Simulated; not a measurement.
# Field-gradient calculation of Hf$_{3}$N$_{4}$

Hf$_{3}$N$_{4}$ (I-43d, 14 atoms in the cell), computed with DFT, PBE, plane waves, PAW, no spin polarisation.

The structure derives from a Materials Project entry. Figures and captions count atoms from 1; the log counts them from 0 in places.

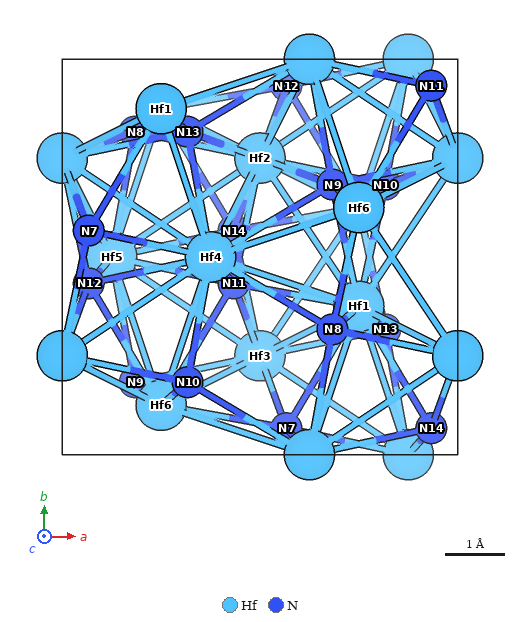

*The input geometry (ball-and-stick view of the cell 2 times as large as that of the calculation, set on its symmetry axes, along the c axis; atoms are numbered from 1 in the order of the input).*

The input:
```yaml
crystal:
  lattice:
    - [-3.357551, 3.357551, 3.357551]
    - [3.357551, -3.357551, 3.357551]
    - [3.357551, 3.357551, -3.357551]
  atoms:
    - { symbol: Hf, position: [0.875, 0.25, 0.125] }
    - { symbol: Hf, position: [0.125, 0.875, 0.25] }
    - { symbol: Hf, position: [0.375, 0.625, 0.75] }
    - { symbol: Hf, position: [0.25, 0.125, 0.875] }
    - { symbol: Hf, position: [0.75, 0.375, 0.625] }
    - { symbol: Hf, position: [0.625, 0.75, 0.375] }
    - { symbol: "N", position: [0.5, 0.0, 0.633666] }
    - { symbol: "N", position: [0.133666, 0.5, 0.0] }
    - { symbol: "N", position: [0.366334, 0.366334, 0.366334] }
    - { symbol: "N", position: [0.0, 0.133666, 0.5] }
    - { symbol: "N", position: [0.866334, 0.866334, 0.866334] }
    - { symbol: "N", position: [0.0, 0.633666, 0.5] }
    - { symbol: "N", position: [0.5, 0.0, 0.133666] }
    - { symbol: "N", position: [0.633666, 0.5, 0.0] }
kpoints:
  mp_grid: { grid: [6, 6, 6] }
scf:
  occupations: { method: fermi_dirac, width: 0.02 }
  initial_density: { chi_scale: 0.1 }
hamiltonian:
  xc: pbe
  pseudopotentials: { kind: paw, frozen_core: stored }
output:
  forces: true
  stress: true
  populations: true
  efg: { quadrupole_moments_barn: { Hf: 3.365, "N": 0.02044 } }
```

Run on 1 thread of Intel Xeon (Granite Rapids), 64 GiB of memory available, shared host.

Launch command:
```bash
dft run input.yaml --threads 1 --pin off --max-ram 3072MiB --backend cpu --events-out ev --progress --plain --runs-dir out
```

Output:
```
Hf: output.efg is read without spin–orbit coupling, which moves field gradients at and beside such atoms by some per cent and up to a factor of two; PAW files take it under magnetization.noncollinear and magnetization.spin_orbit
Engine: dft, x86_64-unknown-linux-gnu
Pseudopotentials: kind: paw
Pseudopotential: Hf, paw, valence charge 26, recommended cutoff 420 eV (normal), Hf.paw
Pseudopotential: N, paw, valence charge 5, recommended cutoff 420 eV (normal), N.paw
Functional definition: PBE
  parameter kappa = 0.804
  parameter beta = 0.06672455060314922
  exchange = pbe_x(kappa = kappa, mu = beta*pi^2/3)
  correlation = pbe_c(beta = beta)
Crystal: 14 atoms, lattice volume = 151.401 Å³
Basis set: ecut = 420 eV, 2899 PW (Γ), exchange–correlation on 80×80×80 points (8 copies of the dense FFT grid, shifted against one another)
Bands: 118, of which v1, the nominal top of the filled ones, is band 98 counted from 1 (97 counted from 0)
Symmetry: 24 space group operations
Space group: I-43d (ITA 220), of the structure as read, at distance tolerance 5.3e-5 Å
k-points: 16 of 216 (time reversal used)
Non-local potential: Hf, projectors of the file, l = 0: 3, l = 1: 2, l = 2: 2, l = 3: 3
Non-local potential: N, projectors of the file, l = 0: 2, l = 1: 2, l = 2: 1
PAW form: soft (Blöchl's): semilocal exchange-correlation on the pseudo side does not see the compensation charge
PAW one-centre angular grid: Hf, 590 points (default); XC on 64 Gauss nodes
PAW one-centre angular grid: N, 110 points (default); XC on 64 Gauss nodes
Initial density: superposition of atomic densities (chi_scale 0.1, normalization cell, long waves kept (reshape's long-wave potential 0.00 eV rms))
Initial wavefunctions: pseudopotential atomic-orbital guess
Functional: x = pbe(κ = 0.804, μ = 0.2195149727645171), c = pbe(β = 0.06672455060314922)
SCF iter   1: F=—  HF=-97422.168115 eV  |F-HF|=—  |Δ(HF+E_count)|=         —  Δρ=6.60e-2  dr2=5.48e0  ethr=3.10e-3  ⟨swp⟩=4.6  Hψ=5324  notcnv=0
preconditioner: auto → Resta (q_TF=auto, 2.848 Å⁻¹)  ε∞=6.2  [insulator: Δε(μ)=1.581 eV  Ē_g=17.901 eV  σ=0.020 eV  W_gap=1.00  n_scr=54 (ndim 8)  ℏωp=40.9 eV  f_vac=0.000  D(μ)=0.00/eV (n_scr^D=0)  ε∞_Penn≈6.2]
SCF iter   2: F=—  HF=-97421.329526 eV  |F-HF|=—  |Δ(HF+E_count)|=   8.39e-1  Δρ=3.49e-2  dr2=7.54e-1  ethr=2.80e-3  ⟨swp⟩=2.0  Hψ=2606  notcnv=0  defer=232
SCF iter   3: F=—  HF=-97421.339581 eV  |F-HF|=—  |Δ(HF+E_count)|=   1.01e-2  Δρ=1.50e-2  dr2=1.93e-1  ethr=3.85e-4  ⟨swp⟩=2.0  Hψ=1744  notcnv=0  defer=232
SCF iter   4: F=—  HF=-97421.359387 eV  |F-HF|=—  |Δ(HF+E_count)|=   1.98e-2  Δρ=2.83e-3  dr2=7.66e-3  ethr=9.84e-5  ⟨swp⟩=2.0  Hψ=2928  notcnv=0  defer=232
SCF iter   5: F=—  HF=-97421.348882 eV  |F-HF|=—  |Δ(HF+E_count)|=   1.05e-2  Δρ=1.57e-3  dr2=1.56e-3  ethr=3.91e-6  ⟨swp⟩=2.0  Hψ=3312  notcnv=0  defer=232
SCF iter   6: F=—  HF=-97421.349766 eV  |F-HF|=—  |Δ(HF+E_count)|=   8.84e-4  Δρ=2.47e-4  dr2=6.40e-5  ethr=7.97e-7  ⟨swp⟩=2.0  Hψ=3224  notcnv=0  defer=232
SCF iter   7: F=—  HF=-97421.349769 eV  |F-HF|=—  |Δ(HF+E_count)|=   3.34e-6  Δρ=5.79e-5  dr2=5.59e-6  ethr=3.26e-8  ⟨swp⟩=2.0  Hψ=3453  notcnv=0  defer=232
SCF iter   8: F=—  HF=-97421.349766 eV  |F-HF|=—  |Δ(HF+E_count)|=   2.98e-6  Δρ=1.35e-5  dr2=3.41e-7  ethr=2.85e-9  ⟨swp⟩=2.0  Hψ=3120  notcnv=0  defer=232
SCF iter   9: F=-97421.349766 eV  HF=-97421.349766 eV  |F-HF|=7.74e-9  |Δ(HF+E_count)|=   1.26e-8  Δρ=1.89e-6  dr2=4.63e-9  ethr=5.10e-11  ⟨swp⟩=9.2  Hψ=8470  notcnv=0
SCF 1 converged in 9 iterations: F = -97421.349766 eV  dr2 = 4.63e-9
  greatest PAW one-centre occupation: 0.999 electrons in one spin orbital (limit 2), on the Hf atom at site 3 (counted from 0), in its partial waves of l = 0
SCF converged after 9 iterations
Free energy (F): -97421.349766 eV
Harris-Foulkes:  -97421.349766 eV  (|F-HF|=7.74e-9)
Internal energy: -97421.349766 eV  (E = F + TS)
E sigma→0 (E₀):  -97421.349766 eV
Fermi energy:    21.641629 eV
--- Per-component energies (eV) ---
  E_band       = 969.140582
  E_kinetic    = 3584.563043
  E_local      = -29210.190719  (includes V_loc(G=0)·N_el)
  E_nonlocal   = -7096.859900
  E_hartree    = 13758.771326
  E_xc         = -2288.031807
  E_vxc        = -2218.569393  (∫ρ·V_xc dr)
  E_paw        = -42580.640671  (= ΣΔE_a)
  E_vpaw       = 8392.653289  (= ΣTr[D̂ρ^β])
  E_aug_tail   = 0.000768  (compensation charges beyond the density's cutoff)
  E_ewald      = -33588.961806
  E_smearing   = -0.000000  (= −TS)
  E_closure    = 0.000000  (closes the sum)
  Σ components = -97421.349766   (vs F -97421.349766, Δ=0.00e0)
--- Forces (eV/Å), atoms counted from 1 ---
  atom   1  Hf     0.00000000     0.00000000     0.00000000
  atom   2  Hf     0.00000000    -0.00000000    -0.00000000
  atom   3  Hf     0.00000000    -0.00000000     0.00000000
  atom   4  Hf     0.00000000     0.00000000    -0.00000000
  atom   5  Hf     0.00000000     0.00000000    -0.00000000
  atom   6  Hf     0.00000000     0.00000000     0.00000000
  atom   7  N      0.01876346     0.01876346    -0.01876346
  atom   8  N     -0.01876346     0.01876346     0.01876346
  atom   9  N     -0.01876346    -0.01876346    -0.01876346
  atom  10  N      0.01876346    -0.01876346     0.01876346
  atom  11  N     -0.01876346    -0.01876346    -0.01876346
  atom  12  N      0.01876346    -0.01876346     0.01876346
  atom  13  N      0.01876346     0.01876346    -0.01876346
  atom  14  N     -0.01876346     0.01876346     0.01876346
  max |Σ_I F_I| component: 5.55e-17 eV/Å
--- Stress (GPa, compression-positive) ---
        2.160261      -0.000000       0.000000
        0.000000       2.160261       0.000000
        0.000000       0.000000       2.160261
  P = ⅓ Tr σ = 2.1603 GPa (21.603 kbar)
--- PAW observables at the nuclei: V_zz in 10²¹ V/m², potentials from the cell's mean, atoms counted from 1 ---
  atom   1  Hf V_zz =   +26.662555   η = 0.0000   by run symmetry: allowed   C_q = +2169.4078 MHz
            electrostatic potential = -14185.227342 V   contact ρ = none
  atom   2  Hf V_zz =   +26.662555   η = 0.0000   by run symmetry: allowed   C_q = +2169.4078 MHz
            electrostatic potential = -14185.227342 V   contact ρ = none
  atom   3  Hf V_zz =   +26.662555   η = 0.0000   by run symmetry: allowed   C_q = +2169.4078 MHz
            electrostatic potential = -14185.227342 V   contact ρ = none
  atom   4  Hf V_zz =   +26.662555   η = 0.0000   by run symmetry: allowed   C_q = +2169.4078 MHz
            electrostatic potential = -14185.227342 V   contact ρ = none
  atom   5  Hf V_zz =   +26.662555   η = 0.0000   by run symmetry: allowed   C_q = +2169.4078 MHz
            electrostatic potential = -14185.227342 V   contact ρ = none
  atom   6  Hf V_zz =   +26.662555   η = 0.0000   by run symmetry: allowed   C_q = +2169.4078 MHz
            electrostatic potential = -14185.227342 V   contact ρ = none
  atom   7  N  V_zz =    +0.851857   η = 0.0000   by run symmetry: allowed   C_q = +0.4210 MHz
            electrostatic potential = -527.802107 V   contact ρ = none
  atom   8  N  V_zz =    +0.851857   η = 0.0000   by run symmetry: allowed   C_q = +0.4210 MHz
            electrostatic potential = -527.802107 V   contact ρ = none
  atom   9  N  V_zz =    +0.851857   η = 0.0000   by run symmetry: allowed   C_q = +0.4210 MHz
            electrostatic potential = -527.802107 V   contact ρ = none
  atom  10  N  V_zz =    +0.851857   η = 0.0000   by run symmetry: allowed   C_q = +0.4210 MHz
            electrostatic potential = -527.802107 V   contact ρ = none
  atom  11  N  V_zz =    +0.851857   η = 0.0000   by run symmetry: allowed   C_q = +0.4210 MHz
            electrostatic potential = -527.802107 V   contact ρ = none
  atom  12  N  V_zz =    +0.851857   η = 0.0000   by run symmetry: allowed   C_q = +0.4210 MHz
            electrostatic potential = -527.802107 V   contact ρ = none
  atom  13  N  V_zz =    +0.851857   η = 0.0000   by run symmetry: allowed   C_q = +0.4210 MHz
            electrostatic potential = -527.802107 V   contact ρ = none
  atom  14  N  V_zz =    +0.851857   η = 0.0000   by run symmetry: allowed   C_q = +0.4210 MHz
            electrostatic potential = -527.802107 V   contact ρ = none
--- Band table (eV; the first three rows and the last of 16) ---
  k-point 0: bands = ["-40.4815", "-40.4278", "-40.4278", "-40.4278", "-40.4077", "-40.4077", "-9.5817", "-9.5817", "-9.5817", "-9.4943", "-9.4943", "-9.4943", "-9.4806", "-9.1166", "-9.1166", "-9.1166", "-9.1088", "-9.1088", "-8.9100", "-8.9100", "-8.9100", "-8.8857", "-8.8857", "-8.8857", "5.1212", "6.6875", "7.9476", "7.9476", "7.9476", "7.9759", "7.9759", "7.9759", "9.6202", "9.6304", "9.6304", "9.6304", "9.6354", "9.6354", "9.6370", "9.6370", "9.6370", "9.6375", "9.6375", "9.6375", "9.6466", "9.6510", "9.6510", "9.6510", "9.6516", "9.6516", "9.6516", "9.6605", "9.6605", "9.6737", "9.6737", "9.6754", "9.6754", "9.6754", "9.6932", "9.6932", "9.6932", "9.6934", "9.6934", "9.6934", "9.6983", "9.7052", "9.7052", "9.7052", "9.7793", "9.7793", "9.7793", "9.8517", "9.8517", "9.8517", "14.8237", "14.8237", "14.8237", "14.8847", "14.8847", "16.2012", "16.2012", "16.3979", "17.7284", "17.7284", "17.7284", "18.3545", "18.3545", "18.3545", "18.5250", "19.4469", "19.4469", "19.4469", "19.7728", "19.7728", "19.7728", "21.1200", "21.1200", "21.1200", "22.1548", "22.1548", "22.8541", "22.8541", "22.8541", "24.9254", "24.9254", "24.9254", "26.2155", "26.2155", "26.2155", "26.7005", "26.7005", "26.7005", "26.8107", "26.8225", "26.8225", "26.8225", "27.1611", "27.1611"]
  k-point 1: bands = ["-40.4775", "-40.4300", "-40.4282", "-40.4281", "-40.4088", "-40.4078", "-9.6038", "-9.5956", "-9.5595", "-9.5381", "-9.4435", "-9.4380", "-9.4070", "-9.2180", "-9.1679", "-9.1147", "-9.0518", "-9.0180", "-8.9719", "-8.9376", "-8.9344", "-8.9021", "-8.8884", "-8.8819", "5.3147", "6.7538", "7.7969", "7.8624", "7.8946", "7.9052", "7.9430", "7.9519", "9.6220", "9.6269", "9.6273", "9.6281", "9.6297", "9.6337", "9.6341", "9.6349", "9.6365", "9.6404", "9.6417", "9.6422", "9.6457", "9.6461", "9.6481", "9.6507", "9.6548", "9.6571", "9.6600", "9.6649", "9.6650", "9.6707", "9.6714", "9.6746", "9.6771", "9.6780", "9.6902", "9.6910", "9.6923", "9.6930", "9.6955", "9.6958", "9.6971", "9.7023", "9.7041", "9.7058", "9.7584", "9.7723", "9.7804", "9.8273", "9.8364", "9.8378", "14.5162", "14.7613", "15.1104", "15.3335", "15.4859", "16.2765", "16.3329", "16.4438", "17.5811", "17.6100", "17.7557", "18.3156", "18.3267", "18.3521", "18.3780", "19.2682", "19.2717", "19.3441", "19.4341", "19.4834", "19.7537", "20.5517", "20.8380", "21.0146", "22.5227", "22.6000", "23.1445", "23.1769", "23.2844", "24.6157", "24.7660", "24.8193", "26.0472", "26.0926", "26.1513", "26.5731", "26.6837", "26.9541", "27.0179", "27.1104", "27.1587", "27.1688", "27.2799", "27.4517"]
  k-point 2: bands = ["-40.4664", "-40.4382", "-40.4290", "-40.4288", "-40.4098", "-40.4082", "-9.6095", "-9.6090", "-9.5216", "-9.4939", "-9.4393", "-9.3533", "-9.2911", "-9.2658", "-9.1960", "-9.1333", "-9.1037", "-9.0099", "-8.9918", "-8.9886", "-8.9789", "-8.9219", "-8.8949", "-8.8875", "5.8410", "6.9145", "7.3527", "7.6162", "7.7858", "7.7926", "7.8882", "7.9056", "9.6230", "9.6247", "9.6248", "9.6257", "9.6281", "9.6282", "9.6336", "9.6357", "9.6375", "9.6383", "9.6412", "9.6428", "9.6449", "9.6500", "9.6501", "9.6525", "9.6578", "9.6589", "9.6600", "9.6645", "9.6686", "9.6696", "9.6751", "9.6785", "9.6807", "9.6830", "9.6869", "9.6889", "9.6907", "9.6909", "9.6942", "9.6964", "9.6965", "9.6975", "9.6995", "9.7108", "9.7177", "9.7533", "9.7818", "9.7980", "9.8116", "9.8127", "14.6672", "15.0506", "15.7099", "15.8732", "15.8833", "16.5497", "16.7000", "16.7358", "17.2040", "17.2506", "17.5379", "18.1029", "18.1806", "18.3698", "18.4765", "18.7581", "18.9697", "19.0233", "19.0397", "19.0815", "19.6868", "19.9336", "20.1846", "20.6940", "23.2109", "23.3350", "23.4747", "23.7658", "23.9720", "24.5100", "24.8952", "25.3021", "25.7595", "25.9596", "26.1267", "26.2115", "26.6636", "26.7092", "26.7999", "26.9554", "27.0843", "27.4572", "27.5293", "27.5643"]
  k-point 15: bands = ["-40.4301", "-40.4301", "-40.4301", "-40.4301", "-40.4301", "-40.4301", "-9.4377", "-9.4377", "-9.4377", "-9.4377", "-9.4377", "-9.4377", "-9.3465", "-9.3465", "-9.0411", "-9.0411", "-9.0411", "-9.0411", "-9.0408", "-9.0408", "-9.0408", "-9.0408", "-9.0408", "-9.0408", "7.1090", "7.1090", "7.1090", "7.1090", "7.1090", "7.1090", "8.2348", "8.2348", "9.6301", "9.6301", "9.6301", "9.6301", "9.6301", "9.6301", "9.6400", "9.6400", "9.6400", "9.6400", "9.6425", "9.6425", "9.6425", "9.6425", "9.6425", "9.6425", "9.6679", "9.6679", "9.6679", "9.6679", "9.6679", "9.6679", "9.6745", "9.6745", "9.6745", "9.6745", "9.6745", "9.6745", "9.6813", "9.6813", "9.6943", "9.6943", "9.6943", "9.6943", "9.7129", "9.7129", "9.7129", "9.7129", "9.7129", "9.7129", "9.9913", "9.9913", "15.7485", "15.7485", "15.7485", "15.7485", "15.7485", "15.7485", "16.6135", "16.6135", "16.6135", "16.6135", "16.6135", "16.6135", "18.5748", "18.5748", "18.5748", "18.5748", "18.5748", "18.5748", "19.2480", "19.2480", "20.5830", "20.5830", "20.5830", "20.5830", "24.7739", "24.7739", "24.7739", "24.7739", "24.7739", "24.7739", "25.3579", "25.3579", "25.9260", "25.9260", "25.9260", "25.9260", "26.2495", "26.2495", "26.2495", "26.2495", "26.2495", "26.2495", "27.5638", "27.5638"]
--- Löwdin populations: 14 sites ---
  site symbol       q [e]
     0     Hf     24.9989
     1     Hf     24.9989
     2     Hf     24.9989
     3     Hf     24.9989
     4     Hf     24.9989
     5     Hf     24.9989
     6      N      5.7005
     7      N      5.7005
     8      N      5.7005
     9      N      5.7005
    10      N      5.7005
    11      N      5.7005
    12      N      5.7005
    13      N      5.7005
  spilling = 0.002054 (of n_electrons = 196.000000)
```

File populations.tsv:
```
# site	symbol	l	j	q
# orbitals = lowdin
# n_electrons = 196.000000
# spilling = 0.002054
0	Hf	0_5S	-	1.951824
0	Hf	0_6S	-	0.462352
0	Hf	1_5P	-	5.980687
0	Hf	2_5D	-	2.610732
0	Hf	3_4F	-	13.993292
1	Hf	0_5S	-	1.951824
1	Hf	0_6S	-	0.462352
1	Hf	1_5P	-	5.980687
1	Hf	2_5D	-	2.610732
1	Hf	3_4F	-	13.993292
2	Hf	0_5S	-	1.951824
2	Hf	0_6S	-	0.462352
2	Hf	1_5P	-	5.980687
2	Hf	2_5D	-	2.610732
2	Hf	3_4F	-	13.993292
3	Hf	0_5S	-	1.951824
3	Hf	0_6S	-	0.462352
3	Hf	1_5P	-	5.980687
3	Hf	2_5D	-	2.610732
3	Hf	3_4F	-	13.993292
4	Hf	0_5S	-	1.951824
4	Hf	0_6S	-	0.462352
4	Hf	1_5P	-	5.980687
4	Hf	2_5D	-	2.610732
4	Hf	3_4F	-	13.993292
5	Hf	0_5S	-	1.951824
5	Hf	0_6S	-	0.462352
5	Hf	1_5P	-	5.980687
5	Hf	2_5D	-	2.610732
5	Hf	3_4F	-	13.993292
6	N	0_2S	-	1.493826
6	N	1_2P	-	4.206695
7	N	0_2S	-	1.493826
7	N	1_2P	-	4.206695
8	N	0_2S	-	1.493826
8	N	1_2P	-	4.206695
9	N	0_2S	-	1.493826
9	N	1_2P	-	4.206695
10	N	0_2S	-	1.493826
10	N	1_2P	-	4.206695
11	N	0_2S	-	1.493826
11	N	1_2P	-	4.206695
12	N	0_2S	-	1.493826
12	N	1_2P	-	4.206695
13	N	0_2S	-	1.493826
13	N	1_2P	-	4.206695
```

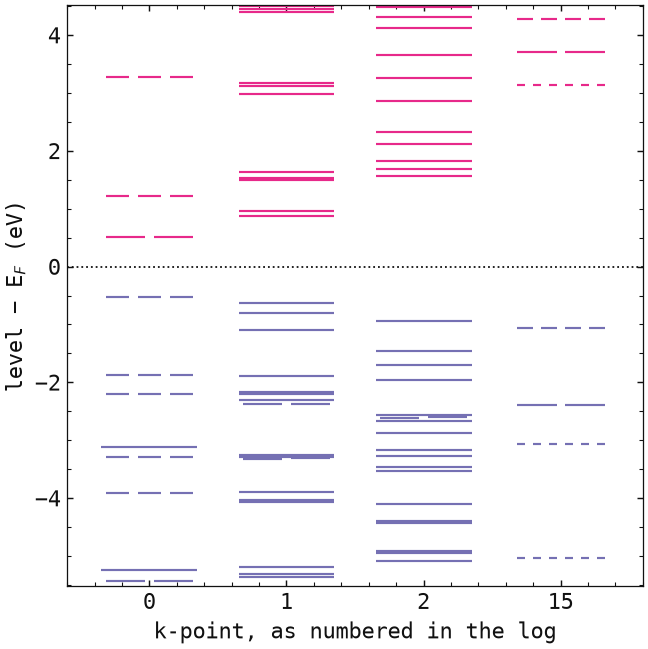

*Kohn–Sham levels near the Fermi level (dotted) at the few k-points that the log prints; levels within 0.02 eV of each other stand side by side.*

Among these points the highest filled and lowest empty levels are 1.03 eV apart, which is the gap on the mesh.

Summary:

- outcome: converged
- space group (tolerance 0.01 Å): I-43d (220)
- electrons treated: 196
- free energy: −97421.3498 eV
- Fermi energy: 21.642 eV
- gap on the k-point mesh: 1.03 eV
- pressure: 2.16 GPa
- field gradient V_zz (10²¹ V/m²): Hf 26.66, Hf 26.66, Hf 26.66, Hf 26.66, Hf 26.66, Hf 26.66, N 0.85, N 0.85 (the first 8 of 14 sites)
- largest force (length of the vector), held atoms and coordinates included: 0.032 eV/Å
- wall time: 20 s
- peak memory: 0.56 GiB

Notes:

Settings chosen away from the usual ones: scf.initial_density.chi_scale = 0.1. The program warns: the field gradients leave out spin–orbit coupling. Spin–orbit coupling is left out, which matters for Hf.
